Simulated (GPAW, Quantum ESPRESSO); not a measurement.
# Ni K ELNES/XANES of NiSe (Sederholmite, P6_3/mmc) from DFT, part 3 of 4

Do two independent programs agree on the Ni K edge of NiSe (Sederholmite, P6_3/mmc)? The same cell and functional are run with XSpectra and with GPAW.

Quantum ESPRESSO 7.5 and GPAW 26.7.0; core-hole supercells, plane-wave PAW LDA.

So far. Step 7 (Spectrum with XCH, Ni atom 3 (Quantum ESPRESSO)): The total-energy difference is 8343.86 eV. One term is added: -28.76 eV, since the hole is spin-paired here and a spin-polarised one costs that much less in the free atom (computed apart). The photon energy is then 8315.10 eV. The tabulated edge of the element is 8333 eV. The functional leaves an error in such absolute values: in the free atom LDA prices this hole 17.6 eV below PBE (computed apart), and PBE is itself good to a few eV.

## (9) Ground state of the crystal (GPAW)

Level of this step: plane-wave PAW DFT, LDA, self-consistent field (GPAW).

The second program starts from its own ground state, on the same cell and functional.

The input, scf.py:

```python
import numpy as np
from ase import Atoms
from ase.parallel import parprint, paropen
from gpaw import GPAW, PW, FermiDirac, Mixer, MixerDif, setup_paths
from gpaw.test import gen
setup_paths.insert(0, '.')
gen('Ni', name='nch1s', xcname='LDA', corehole=(1, 0, 0), write_xml=True)
from gpaw.mpi import world
world.barrier()

atoms = Atoms('Se2Ni2',
    cell=[[3.6613, 0, 0],
     [-1.83065, 3.17077881, 0],
     [0, 0, 5.3562]],
    scaled_positions=[[0.66666667, 0.33333333, 0.75],
     [0.33333333, 0.66666667, 0.25],
     [0, 0, 0.5],
     [0, 0, 0]],
    magmoms=[0.0, 0.0, 2.0, -2.0],
    pbc=True)
atoms.calc = calc = GPAW(legacy_gpaw=True, mode=PW(500, force_complex_dtype=True), xc='LDA', setups={2: 'nch1s'},
    kpts={'size': (8, 8, 5), 'gamma': True}, occupations=FermiDirac(0.05),
    charge=0, mixer=MixerDif(0.05, 8, 50), maxiter=150,
    convergence={'density': 0.0001, 'eigenstates': 1e-6}, txt='scf.txt')
energy = atoms.get_potential_energy() + calc.get_reference_energy()
ef = calc.get_fermi_level()
out = dict(energy=energy, fermi=ef, forces=atoms.get_forces().tolist(), magmoms=atoms.get_magnetic_moments().tolist())
parprint(f'all-electron energy {energy:.4f} eV, Fermi level {ef:.4f} eV')
ev = np.array([[calc.get_eigenvalues(k, s) for k in range(len(calc.get_ibz_k_points()))] for s in range(calc.get_number_of_spins())])
out['homo'], out['lumo'], out['counts'] = ev[ev < ef].max(), ev[ev > ef].min(), sorted(set((ev < ef).sum((0, 2)).tolist()))
out['filled'] = (ev[:, 0] < ef).sum(1).tolist()
import json
with paropen('out.json', 'w') as f:
    json.dump(out, f)
```

Run with:

```sh
OMP_NUM_THREADS=1 mpirun -n 4 gpaw python scf.py
```

Numbers of over 12 decimals in the logs are rounded to 6 here.

What it wrote:

```text
Input parameters:
  convergence: {density: 0.0001,
                eigenstates: 1e-06}
  kpts: {gamma: True,
         size: (8, 8, 5)}
  maxiter: 150
  mixer: {backend: pulay,
          beta: 0.05,
          method: difference,
          nmaxold: 8,
          weight: 50}
  mode: {ecut: 500.0,
         force_complex_dtype: True,
         name: pw}
  occupations: {fixmagmom: False,
                name: fermi-dirac,
[...]
*s    :     0.784720
3p(6) :    -2.618967     0.052480
4p(0) :    -0.049170     1.003908
3d(8) :    -0.335915     0.225674
*d    :     0.664085
--------------------------------

Diagonalizing with gridspacing h=0.050

state   all-electron     PAW
-------------------------------
4s:      -0.215280    -0.215531
3p:      -2.618967    -2.619713
3d:      -0.335915    -0.336667
*f:                    0.071842
-------------------------------
all-electron energy -214661.6846 eV, Fermi level 8.2236 eV
[key lines of the parts left out:]
Converged after 13 iterations.
Dipole moment: (-0.000000, 0.000000, 0.000000) |e|*Ang
Free energy:    -26.154996
Fermi level: 8.22360
```

The mesh shows no gap, so the system is treated as a metal and the core electron is put at the Fermi level (neutral cell).

## (10) Supercell without a hole, the energy reference (GPAW)

Total energies of two programs can't be mixed, so the cell and mesh of GPAW's hole run get a reference energy of their own.

scf.py: that of step 9 with these lines changed.

```diff
@@ -10,14 +10,22 @@
 
-atoms = Atoms('Se2Ni2',
-    cell=[[3.6613, 0, 0],
-     [-1.83065, 3.17077881, 0],
-     [0, 0, 5.3562]],
-    scaled_positions=[[0.66666667, 0.33333333, 0.75],
-     [0.33333333, 0.66666667, 0.25],
-     [0, 0, 0.5],
-     [0, 0, 0]],
-    magmoms=[0.0, 0.0, 2.0, -2.0],
+atoms = Atoms('Se6Ni6',
+    cell=[[-5.49195, 3.17077881, 0],
+     [-5.49195, -3.17077881, 0],
+     [3.6613, 0, 5.3562]],
+    scaled_positions=[[0.25, 0.91666667, 0.75],
+     [0.58333333, 0.25, 0.75],
+     [0.91666667, 0.58333333, 0.75],
+     [0.41666667, 0.75, 0.25],
+     [0.75, 0.08333333, 0.25],
+     [0.08333333, 0.41666667, 0.25],
+     [0.16666667, 0.16666667, 0.5],
+     [0.5, 0.5, 0.5],
+     [0.83333333, 0.83333333, 0.5],
+     [0, 0, 0],
+     [0.33333333, 0.33333333, 0],
+     [0.66666667, 0.66666667, 0]],
+    magmoms=[0.0, 0.0, 0.0, 0.0, 0.0, 0.0, 2.0, 2.0, 2.0, -2.0, -2.0, -2.0],
     pbc=True)
-atoms.calc = calc = GPAW(legacy_gpaw=True, mode=PW(500, force_complex_dtype=True), xc='LDA', setups={2: 'nch1s'},
-    kpts={'size': (8, 8, 5), 'gamma': True}, occupations=FermiDirac(0.05),
+atoms.calc = calc = GPAW(legacy_gpaw=True, mode=PW(500, force_complex_dtype=True), xc='LDA', setups={6: 'nch1s'},
+    kpts={'size': (3, 3, 3), 'gamma': True}, occupations=FermiDirac(0.1),
     charge=0, mixer=MixerDif(0.05, 8, 50), maxiter=150,
```

What it wrote:

```text
Input parameters:
  convergence: {density: 0.0001,
                eigenstates: 1e-06}
  kpts: {gamma: True,
         size: (3, 3, 3)}
  maxiter: 150
  mixer: {backend: pulay,
          beta: 0.05,
          method: difference,
          nmaxold: 8,
          weight: 50}
  mode: {ecut: 500.0,
         force_complex_dtype: True,
         name: pw}
  occupations: {fixmagmom: False,
                name: fermi-dirac,
[...]
*s    :     0.784720
3p(6) :    -2.618967     0.052480
4p(0) :    -0.049170     1.003908
3d(8) :    -0.335915     0.225674
*d    :     0.664085
--------------------------------

Diagonalizing with gridspacing h=0.050

state   all-electron     PAW
-------------------------------
4s:      -0.215280    -0.215531
3p:      -2.618967    -2.619713
3d:      -0.335915    -0.336667
*f:                    0.071842
-------------------------------
all-electron energy -643985.1830 eV, Fermi level 8.2294 eV
[key lines of the parts left out:]
Converged after 15 iterations.
Dipole moment: (0.000000, 0.000000, -0.000000) |e|*Ang
Free energy:    -78.673715
Fermi level: 8.22939
```

Reference energy: -643985.183 eV with the cores included.

## (11) Spectrum with XCH, Ni atom 3 (GPAW)

The holes are 6.3 Å apart. The excited electron is kept in the cell, where it fills the lowest empty states and screens the hole. After the field has converged, empty bands are computed with the density fixed and the dipole matrix elements are summed.

The input, xas.py:

```python
import numpy as np
from ase import Atoms
from ase.parallel import parprint, paropen
from gpaw import GPAW, PW, FermiDirac, Mixer, MixerDif, setup_paths
from gpaw.test import gen
setup_paths.insert(0, '.')
gen('Ni', name='fch1s', xcname='LDA', corehole=(1, 0, 1), write_xml=True)
from gpaw.mpi import world
world.barrier()

atoms = Atoms('Se6Ni6',
    cell=[[-5.49195, 3.17077881, 0],
     [-5.49195, -3.17077881, 0],
     [3.6613, 0, 5.3562]],
    scaled_positions=[[0.25, 0.91666667, 0.75],
     [0.58333333, 0.25, 0.75],
     [0.91666667, 0.58333333, 0.75],
     [0.41666667, 0.75, 0.25],
     [0.75, 0.08333333, 0.25],
     [0.08333333, 0.41666667, 0.25],
     [0.16666667, 0.16666667, 0.5],
     [0.5, 0.5, 0.5],
     [0.83333333, 0.83333333, 0.5],
     [0, 0, 0],
     [0.33333333, 0.33333333, 0],
     [0.66666667, 0.66666667, 0]],
    magmoms=[0.0, 0.0, 0.0, 0.0, 0.0, 0.0, 2.0, 2.0, 2.0, -2.0, -2.0, -2.0],
    pbc=True)
atoms.calc = calc = GPAW(legacy_gpaw=True, mode=PW(500, force_complex_dtype=True), xc='LDA', setups={6: 'fch1s'},
    kpts={'size': (3, 3, 3), 'gamma': True}, occupations=FermiDirac(0.1),
    charge=-1, mixer=MixerDif(0.05, 8, 50), maxiter=150,
    convergence={'density': 0.0001, 'eigenstates': 1e-6}, txt='scf.txt')
energy = atoms.get_potential_energy() + calc.get_reference_energy()
ef = calc.get_fermi_level()
out = dict(energy=energy, fermi=ef, forces=atoms.get_forces().tolist(), magmoms=atoms.get_magnetic_moments().tolist())
parprint(f'all-electron energy {energy:.4f} eV, Fermi level {ef:.4f} eV')
ev = np.array([[calc.get_eigenvalues(k, s) for k in range(len(calc.get_ibz_k_points()))] for s in range(calc.get_number_of_spins())])
out['homo'], out['lumo'], out['counts'] = ev[ev < ef].max(), ev[ev > ef].min(), sorted(set((ev < ef).sum((0, 2)).tolist()))
out['filled'] = (ev[:, 0] < ef).sum(1).tolist()

from ase.units import Ha
from gpaw.xas import dipole_matrix_elements
nb = int(calc.get_number_of_electrons() / 2) + 144
top, nb = nb, nb + 8 + nb // 12
nscf = calc.fixed_density(kpts={'size': (4, 4, 4), 'gamma': True}, nbands=nb,
    convergence={'bands': top, 'eigenstates': 5e-3}, maxiter=60, txt='nscf.txt')
cell = atoms.cell.array
ops = [cell.T @ U.T @ np.linalg.inv(cell.T) for U in nscf.wfs.kd.symmetry.op_scc]
E = np.arange(-6, 34, 0.1)
fwhm = np.interp(E, [4, 25], [1.44, 3.5])
Y, X, zero, highest = 0, 0, 1e9, 1e9
for spin in range(nscf.get_number_of_spins()):
    wfs = nscf.wfs
    mine = wfs.bd.get_slice()  # this rank's bands
    A = dipole_matrix_elements(wfs.setups[6])
    eps = np.zeros((wfs.kd.nibzkpts, nb))
    d = np.zeros((3, A.shape[1], wfs.kd.nibzkpts, nb), complex)
    for kpt in wfs.kpt_u:
        if kpt.s == spin and 6 in kpt.P_ani:
            eps[kpt.k, mine] = kpt.eps_n * Ha
            d[:, :, kpt.k, mine] = (kpt.weight * wfs.nspins / 2) ** 0.5 * np.inner(A, kpt.P_ani[6])
    world.sum(eps)
    world.sum(d)
    T = np.einsum('amkn,bmkn->abkn', d, d.conj()).real
    T = sum(np.einsum('ai,ijkn,bj->abkn', R, T, R) for R in ops) / len(ops)
    empty = eps > ef
    zero, highest = min(zero, eps[empty].min()), min(highest, eps[:, top - 1].min())
    lines = [(eps, T, empty)] if spin == 0 else lines + [(eps, T, empty)]
for eps, T, empty in lines:
    f = np.einsum('aakn->akn', T).reshape(3, -1)
    x = eps.ravel() - zero
    w = np.interp(x, E, fwhm) / 2.35482
    g = np.exp(-0.5 * ((E[:, None] - x) / w) ** 2) / (w * (2 * np.pi) ** 0.5)
    Y = Y + (f * empty.ravel()) @ g.T
    X = X + (f * ~empty.ravel()) @ g.T
out.update(E=E.round(2).tolist(), xas=Y.tolist(), xes=X.tolist(), zero=zero, valid=highest - zero, nk=len(eps), nb=nb)
for i in range(0, len(E), 10):
    parprint(f'{E[i]:7.2f}', *(f'{v:10.3e}' for v in Y[:, i]))
import json
with paropen('out.json', 'w') as f:
    json.dump(out, f)
```

Run with:

```sh
OMP_NUM_THREADS=1 mpirun -n 4 gpaw python xas.py
```

What it wrote:

```text
Input parameters:
  charge: -1
  convergence: {density: 0.0001,
                eigenstates: 1e-06}
  kpts: {gamma: True,
         size: (3, 3, 3)}
  maxiter: 150
  mixer: {backend: pulay,
          beta: 0.05,
          method: difference,
          nmaxold: 8,
          weight: 50}
  mode: {ecut: 500.0,
         force_complex_dtype: True,
         name: pw}
  occupations: {fixmagmom: False,
                name: fermi-dirac,
                width: 0.1}
  setups: {6: fch1s}

Initialize ...

[... PAW data sets ...]

Reference energy: -635550.229415  # eV

Spin-polarized calculation.
Initial magnetic moment: 0.000000

[... convergence settings ...]
Symmetries present (total): 1
  [... symmetry matrices ...]

27 k-points: 3 x 3 x 3 Monkhorst-Pack grid
14 k-points in the irreducible part of the Brillouin zone
       k-points in crystal coordinates                weights
   0:     0.00000000    0.00000000    0.00000000          1/27
   1:     0.00000000    0.00000000    0.33333333          2/27
   2:     0.00000000    0.33333333   -0.33333333          2/27
   3:     0.00000000    0.33333333    0.00000000          2/27
   4:     0.00000000    0.33333333    0.33333333          2/27
   5:     0.33333333   -0.33333333   -0.33333333          2/27
   6:     0.33333333   -0.33333333    0.00000000          2/27
   7:     0.33333333   -0.33333333    0.33333333          2/27
   8:     0.33333333    0.00000000   -0.33333333          2/27
   9:     0.33333333    0.00000000    0.00000000          2/27
          ...
  13:     0.33333333    0.33333333    0.33333333          2/27

Wave functions: Plane wave expansion
  Cutoff energy: 500.000 eV
  Number of coefficients (min, max): 4718, 4748
  Pulay-stress correction: 0.000000 eV/Ang^3 (de/decut=0.000000)
  Using FFTW library
  Wavefunction extrapolation:
    Improved wavefunction reuse through dual PAW basis

Occupation numbers: Fermi-Dirac:
  width: 0.1000  # eV

Eigensolver
   Davidson(niter=2)

Densities:
  Coarse grid: 35*35*35 grid
  Fine grid: 70*70*70 grid
  Total Charge: 0.000000

Density mixing:
  Method: difference
  Backend: pulay
  Linear mixing parameter: 0.05
  old densities: 8
  Width of damping distribution: 1.1
  Damping of long wavelength oscillations: 50

[... Hamiltonian set-up ...]
Number of atoms: 12
Number of atomic orbitals: 96
Number of bands in calculation: 84
Number of valence electrons: 133
Bands to converge: occupied

... initialized

Initializing position-dependent things.

Density initialized from atomic densities
Creating initial wave functions:
  84 bands from LCAO basis set

              Se       Se

                Se
        Ni        Nie      Ni

            Se       Se
        Ni        Ni       Ni

Atomic positions and initial magnetic moments

Positions:
   0 Se    -3.661300   -2.113853    4.017150    ( 0.0000,  0.0000,  0.0000)
   1 Se    -1.830650    1.056926    4.017150    ( 0.0000,  0.0000,  0.0000)
   2 Se    -5.491950    1.056926    4.017150    ( 0.0000,  0.0000,  0.0000)
   3 Se    -5.491950   -1.056926    1.339050    ( 0.0000,  0.0000,  0.0000)
   4 Se    -3.661300    2.113853    1.339050    ( 0.0000,  0.0000,  0.0000)
   5 Se    -1.830650   -1.056926    1.339050    ( 0.0000,  0.0000,  0.0000)
   6 Ni    -0.000000    0.000000    2.678100    ( 0.0000,  0.0000,  2.0000)
   7 Ni    -3.661300    0.000000    2.678100    ( 0.0000,  0.0000,  2.0000)
   8 Ni    -7.322600   -0.000000    2.678100    ( 0.0000,  0.0000,  2.0000)
   9 Ni     0.000000    0.000000    0.000000    ( 0.0000,  0.0000, -2.0000)
  10 Ni    -3.661300   -0.000000    0.000000    ( 0.0000,  0.0000, -2.0000)
  11 Ni    -7.322600    0.000000    0.000000    ( 0.0000,  0.0000, -2.0000)

Unit cell:
           periodic     x           y           z      points  spacing
  1. axis:    yes   -5.491950    3.170779    0.000000    35     0.1485
[...]
iter:  16  -123.255490c  -4.39  -3.49    -0.0060
iter:  17  -123.255286c  -6.08c -4.10c   -0.0062

Converged after 17 iterations.

Dipole moment: (0.092179, -0.000002, 0.000001) |e|*Ang

Total magnetic moment: (0.000000, 0.000000, -0.006162)
Local magnetic moments:
   0 Se ( 0.000000,  0.000000,  0.000256)
   1 Se ( 0.000000,  0.000000,  0.000256)
   2 Se ( 0.000000,  0.000000,  0.000256)
   3 Se ( 0.000000,  0.000000,  0.000256)
   4 Se ( 0.000000,  0.000000,  0.000256)
   5 Se ( 0.000000,  0.000000,  0.000256)
   6 Ni ( 0.000000,  0.000000, -0.008906)
   7 Ni ( 0.000000,  0.000000,  0.000931)
   8 Ni ( 0.000000,  0.000000,  0.000932)
   9 Ni ( 0.000000,  0.000000,  0.000341)
  10 Ni ( 0.000000,  0.000000,  0.000342)
  11 Ni ( 0.000000,  0.000000, -0.000488)

Energy contributions relative to reference atoms: (reference = -635550.229415)

Kinetic:       +130.889533
Potential:     -112.000610
External:        +0.000000
XC:            -142.057871
Entropy (-ST):   -0.211562
Local:           +0.019443
SIC:             +0.000000
--------------------------
Free energy:   -123.361067
Extrapolated:  -123.255286

Spin contamination: 0.099346 electrons
Showing only first 2 kpts
                      Up                     Down
 Kpt  Band  Eigenvalues  Occupancy  Eigenvalues  Occupancy
  0    64      7.86480    0.98678      7.86316    0.98700
  0    65      8.19170    0.73963      8.19121    0.74058
  0    66      9.04364    0.00057      9.04025    0.00059
  0    67      9.04378    0.00057      9.04040    0.00059

  1    64      7.80654    0.99258      7.80440    0.99273
  1    65      7.80702    0.99254      7.80487    0.99270
  1    66      8.22764    0.66477      8.22652    0.66728
  1    67      8.22772    0.66459      8.22660    0.66710

Fermi level: 8.29611

No gap
No difference between direct/indirect transitions

Forces in eV/Ang:
  0 Se    0.40615    0.22518    0.27762
  1 Se   -0.39782    0.23954    0.27765
  2 Se   -0.00823   -0.46396    0.27751
  3 Se    0.00824    0.46394   -0.27750
  4 Se    0.39780   -0.23954   -0.27764
  5 Se   -0.40614   -0.22517   -0.27761
  6 Ni    0.00000    0.00000   -0.00001
  7 Ni   -0.00002    0.00003   -0.00165
  8 Ni    0.00002   -0.00003    0.00165
  9 Ni    0.00000   -0.00007    0.00683
 10 Ni   -0.00000    0.00007   -0.00682
 11 Ni    0.00000   -0.00000   -0.00001
Scalar-relativistic atomic LDA calculation for Ni (Nickel, Z=28)
Core hole in 1s state (1s occupation: 1.0)
600 radial gridpoints.
|------------------------------------------------|
|------------------------------------------------|
[... the atom generator's iteration count ...]

Energy contributions:
-------------------------
Kinetic:    +1223.879998
XC:           -53.069850
Potential:  -2381.487479
-------------------------
Total:      -1210.677332

state      eigenvalue         ekin         rmax
-----------------------------------------------
1s^1.0 :  -313.251645   396.006150        0.035
2s^2.0 :   -38.906168    76.597504        0.200
2p^6.0 :   -34.441347    76.049442        0.159
3s^2.0 :    -4.869961    17.150216        0.620
3p^6.0 :    -3.433483    15.489639        0.618
3d^8.0 :    -0.952222    10.900287        0.583
4s^2.0 :    -0.570148     1.970813        1.987
4p^0.0 :    -0.336120     1.272665        2.418
-----------------------------------------------
(units: Bohr and Hartree)

Generating PAW setup
Kinetic energy of the core from tauc = 1048.795935
Cutoffs:
rc(s)=2.200
rc(p)=2.280
rc(d)=2.150
rc(vbar)=2.220
rc(comp)=2.180
rc(nct)=2.280

Kinetic energy of the core states: 1039.798244
Charge: 1.0
Core electrons: 11.0
Valence electrons: 16.0
Pseudo-core charge: 0.029719
Shape function alpha=2.104
Pseudo-electron charge 3.652668
state    eigenvalue         norm
--------------------------------
4s(2) :    -0.570148     1.118509
*s    :     0.429852
3p(6) :    -3.433483     0.035119
4p(0) :    -0.336120     1.018635
3d(8) :    -0.952222     0.146902
*d    :     0.047778
--------------------------------

Diagonalizing with gridspacing h=0.050

state   all-electron     PAW
-------------------------------
4s:      -0.570148    -0.570533
3p:      -3.433483    -3.434132
3d:      -0.952222    -0.952912
*f:                   -0.019534
-------------------------------
all-electron energy -635673.4847 eV, Fermi level 8.2961 eV
  -6.00  7.396e-30  7.391e-30  1.266e-29
  -5.00  2.206e-23  2.204e-23  3.283e-23
  -4.00  4.692e-18  4.689e-18  5.993e-18
  -3.00  7.166e-14  7.163e-14  7.856e-14
  -2.00  8.000e-11  7.996e-11  7.763e-11
  -1.00  6.919e-09  6.916e-09  6.468e-09
  -0.00  5.612e-08  5.610e-08  5.462e-08
[...]
31.00  2.860e-07  2.860e-07  3.048e-07
  32.00  2.946e-07  2.946e-07  3.197e-07
  33.00  3.059e-07  3.059e-07  3.217e-07
```

The Ni K spectrum, Ni atom 3, excited-electron core hole (neutral cell) (energy from the lowest empty level; intensity scaled to a mean of 1 over the first 20 eV; polarised curves are means over the symmetry-equivalent atoms):

```csv
E (eV),isotropic,ε ⊥ c,ε ∥ c
-2.0,0.00,0.00,0.00
-0.5,0.07,0.07,0.07
1.0,0.16,0.17,0.15
2.5,0.07,0.07,0.07
4.0,0.54,0.47,0.67
5.5,1.11,1.16,1.01
7.0,1.86,1.90,1.77
8.5,1.43,1.43,1.42
10.0,1.04,1.01,1.09
11.5,1.13,1.14,1.11
13.0,1.18,1.23,1.10
14.5,1.23,1.27,1.15
16.0,1.23,1.23,1.24
17.5,1.08,0.99,1.27
19.0,1.06,1.01,1.15
20.5,1.06,1.06,1.07
22.0,1.00,1.02,0.96
23.5,0.97,0.99,0.91
25.0,0.96,0.97,0.94
26.5,0.93,0.93,0.94
28.0,0.84,0.83,0.86
29.5,0.79,0.78,0.82
31.0,0.81,0.79,0.84
```

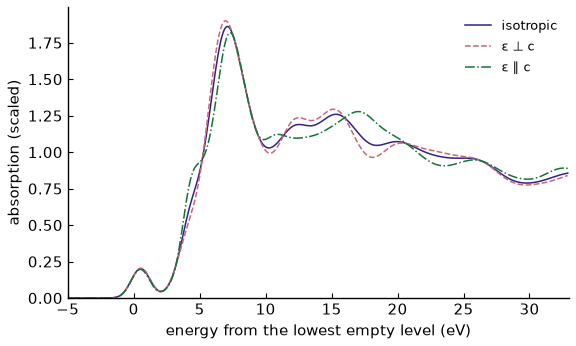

The Ni K edge, Ni atom 3, excited-electron core hole (neutral cell): main maxima at 0.5, 7.1 and 15.3 eV.

Main maxima below 30 eV (height): 0.5 eV (0.20), 7.1 eV (1.86) and 15.3 eV (1.26). 

The total-energy difference is 8311.70 eV.

[end of part 3 of 4]

[Banner, clock and machine lines of the logs are left out without a mark of their own.]

[Logs are printed without paths, hosts, clocks, repeated set-up lines and the standing remarks that a program may print on its own settings, such as how far it seeks lower states.]

[Hosts, paths, dates, database ids (printed as entryN), source tags and the programs' standing remarks are cut or masked in the printed files.]

[Lists of maxima count a maximum above −3 eV only where it reaches 4 % of the highest in the window and stands out from its surroundings by 2 % of it (1.5 % where it reaches 55 %); shoulders and weaker maxima are passed over, and of the rest the first, up to two pre-edge ones and the few strongest are named.]
